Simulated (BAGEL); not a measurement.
# HF/3-21G (density fitting with cc-pvqz-jkfit) run of C3H3N (acrylonitrile)

What is the energy change on altering one bond length of C3H3N (acrylonitrile) at HF/3-21G (density fitting with cc-pvqz-jkfit)? 

The calculation is run with BAGEL 1.2.2.

1 further run of the same task is left out (set aside as unsound or not needed). Runs told in other sessions of the task aren't counted.

**Experimental background.**

NIST CCCBDB quotes, for the gas: dipole moment 3.87 D.

How close the calculation comes is told below.

## 1. The molecule

The species is C3H3N (7 atoms), meant as a singlet with charge 0. As SMILES, `C=CC#N`. Geometry: relaxed at PBE0-D4/def2-TZVP.

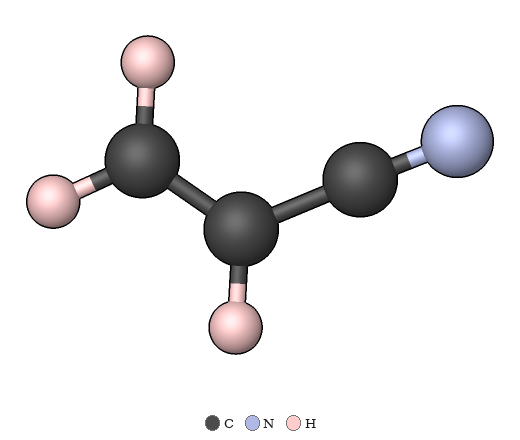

Viewed from a chosen angle; carbon dark grey, nitrogen light blue, hydrogen pink.

## 2. The energy at HF/3-21G (density fitting with cc-pvqz-jkfit)

File hf.json:

```json
{ "bagel": [

{
  "title": "molecule",
  "basis": "3-21g",
  "df_basis": "cc-pvqz-jkfit",
  "angstrom": true,
  "geometry": [
    { "atom": "C", "xyz": [      -0.540840,       0.829550,      -0.350560 ] },
    { "atom": "C", "xyz": [       0.371580,       0.105220,       0.289410 ] },
    { "atom": "C", "xyz": [       0.413320,      -1.315880,       0.218830 ] },
    { "atom": "N", "xyz": [       0.465120,      -2.465750,       0.175380 ] },
    { "atom": "H", "xyz": [      -1.304630,       0.366690,      -0.963300 ] },
    { "atom": "H", "xyz": [      -0.540500,       1.909410,      -0.272510 ] },
    { "atom": "H", "xyz": [       1.135950,       0.570750,       0.902750 ] }
  ]
},

{
  "title": "hf"
},

{
  "title": "print",
  "file": "orbitals.molden",
  "orbitals": true
}

]}
```

The run is started by

```
BAGEL_NUM_THREADS=1 BAGEL hf.json > hf.out
```

The program printed:

```text
* using 1 threads per process

  ===============================================================
  ===============================================================

  *** Geometry ***

  { "atom" : "C", "xyz" : [     -1.022039,      1.567622,     -0.662462 ] },
  { "atom" : "C", "xyz" : [      0.702184,      0.198837,      0.546906 ] },
  { "atom" : "C", "xyz" : [      0.781062,     -2.486653,      0.413529 ] },
  { "atom" : "N", "xyz" : [      0.878949,     -4.659592,      0.331420 ] },
  { "atom" : "H", "xyz" : [     -2.465393,      0.692944,     -1.820373 ] },
  { "atom" : "H", "xyz" : [     -1.021397,      3.608262,     -0.514969 ] },
  { "atom" : "H", "xyz" : [      2.146634,      1.078561,      1.705950 ] },

  Number of auxiliary basis functions:      577

  Since a DF basis is specified, we compute 2- and 3-index integrals:
    o Being stored without compression. Storage requirement is 0.008 GB

  Number of basis functions:       42
  Number of electrons      :       28

    * METHOD: MOLECULE                             0.27

  *** RHF ***

  === Nuclear Repulsion ===
    90.5293706543

      * DIIS with orbital gradients will be used.

  === RHF iteration (3-21g) ===
      0       -168.68682444          0.02900601           0.03
      1       -168.74183850          0.02573124           0.03
      2       -168.81738341          0.00289915           0.03
      3       -168.81938548          0.00071632           0.03
      4       -168.81950911          0.00022558           0.03
      5       -168.81952288          0.00007899           0.02
      6       -168.81952449          0.00002767           0.03
      7       -168.81952475          0.00001031           0.02
      8       -168.81952480          0.00000708           0.03
      9       -168.81952481          0.00000434           0.03
     10       -168.81952482          0.00000144           0.03
     11       -168.81952482          0.00000042           0.03
     12       -168.81952482          0.00000013           0.03
     13       -168.81952482          0.00000006           0.03
     14       -168.81952482          0.00000002           0.03
     15       -168.81952482          0.00000001           0.03
     16       -168.81952482          0.00000000           0.03
    * SCF iteration converged.

    * Permanent dipole moment:
           (    0.214062,    -1.581570,     0.048555) a.u.

    * METHOD: HF                                   0.51

    * METHOD: PRINT                                0.00

  ===============================================================
```

Wall time 0.93 s (1 thread of Arm Neoverse V1, shared host).

## 3. The distorted shape at the same level

File hf.json:

```json
{ "bagel": [

{
  "title": "molecule",
  "basis": "3-21g",
  "df_basis": "cc-pvqz-jkfit",
  "angstrom": true,
  "geometry": [
    { "atom": "C", "xyz": [      -0.814541,       1.046829,      -0.542533 ] },
    { "atom": "C", "xyz": [       0.371580,       0.105220,       0.289410 ] },
    { "atom": "C", "xyz": [       0.413320,      -1.315880,       0.218830 ] },
    { "atom": "N", "xyz": [       0.465120,      -2.465750,       0.175380 ] },
    { "atom": "H", "xyz": [      -1.578331,       0.583969,      -1.155273 ] },
    { "atom": "H", "xyz": [      -0.814201,       2.126689,      -0.464483 ] },
    { "atom": "H", "xyz": [       1.135950,       0.570750,       0.902750 ] }
  ]
},

{
  "title": "hf"
},

{
  "title": "print",
  "file": "orbitals.molden",
  "orbitals": true
}

]}
```

The run is started by

```
BAGEL_NUM_THREADS=1 BAGEL hf.json > hf.out
```

The program printed:

```text
* using 1 threads per process

  ===============================================================
  ===============================================================

  *** Geometry ***

  { "atom" : "C", "xyz" : [     -1.539259,      1.978220,     -1.025239 ] },
  { "atom" : "C", "xyz" : [      0.702184,      0.198837,      0.546906 ] },
  { "atom" : "C", "xyz" : [      0.781062,     -2.486653,      0.413529 ] },
  { "atom" : "N", "xyz" : [      0.878949,     -4.659592,      0.331420 ] },
  { "atom" : "H", "xyz" : [     -2.982613,      1.103541,     -2.183150 ] },
  { "atom" : "H", "xyz" : [     -1.538617,      4.018860,     -0.877746 ] },
  { "atom" : "H", "xyz" : [      2.146634,      1.078561,      1.705950 ] },

  Number of auxiliary basis functions:      577

  Since a DF basis is specified, we compute 2- and 3-index integrals:
    o Being stored without compression. Storage requirement is 0.008 GB

  Number of basis functions:       42
  Number of electrons      :       28

    * METHOD: MOLECULE                             0.27

  *** RHF ***

  === Nuclear Repulsion ===
    84.5786122449

      * DIIS with orbital gradients will be used.

  === RHF iteration (3-21g) ===
      0       -168.55788521          0.02971848           0.03
      1       -168.61485698          0.02759870           0.03
      2       -168.70708763          0.00298240           0.03
      3       -168.70935197          0.00127093           0.03
      4       -168.70960807          0.00046610           0.03
      5       -168.70964984          0.00010376           0.03
      6       -168.70965319          0.00003742           0.03
      7       -168.70965375          0.00001445           0.03
      8       -168.70965383          0.00000910           0.03
      9       -168.70965384          0.00000541           0.03
     10       -168.70965386          0.00000251           0.03
     11       -168.70965386          0.00000109           0.03
     12       -168.70965386          0.00000034           0.03
     13       -168.70965386          0.00000021           0.03
     14       -168.70965386          0.00000013           0.03
     15       -168.70965386          0.00000007           0.03
     16       -168.70965386          0.00000004           0.03
     17       -168.70965386          0.00000002           0.03
     18       -168.70965386          0.00000001           0.03
    * SCF iteration converged.

    * Permanent dipole moment:
           (    0.357196,    -1.709603,     0.147909) a.u.

    * METHOD: HF                                   0.56

    * METHOD: PRINT                                0.00

  ===============================================================
```

Wall time 0.97 s (1 thread of Arm Neoverse V1, shared host).

## 4. Outcome

Level: HF/3-21G (density fitting with cc-pvqz-jkfit).

```
                                                         quantity          value
                                        first shape: total energy  -168.81952 Eh
                                       first shape: dipole moment         4.06 D
                                         first shape: HOMO energy      -10.72 eV
                                         first shape: LUMO energy        2.75 eV
                                       first shape: HOMO–LUMO gap       13.47 eV
                                    distorted shape: total energy  -168.70965 Eh
                                   distorted shape: dipole moment         4.46 D
                                     distorted shape: HOMO energy       -9.04 eV
                                     distorted shape: LUMO energy        0.92 eV
                                   distorted shape: HOMO–LUMO gap        9.95 eV
energy change with the C1–C2 bond stretched from 1.329 to 1.728 Å       2.990 eV
```

With the C1–C2 bond stretched from 1.329 to 1.728 Å the energy rises by 2.99 eV (69 kcal/mol). The first shape isn't relaxed at this level, so the change isn't measured from a minimum. Experiment gives 3.87 D for the dipole moment (NIST CCCBDB), so the computed value is 0.19 D (5 %) too high.
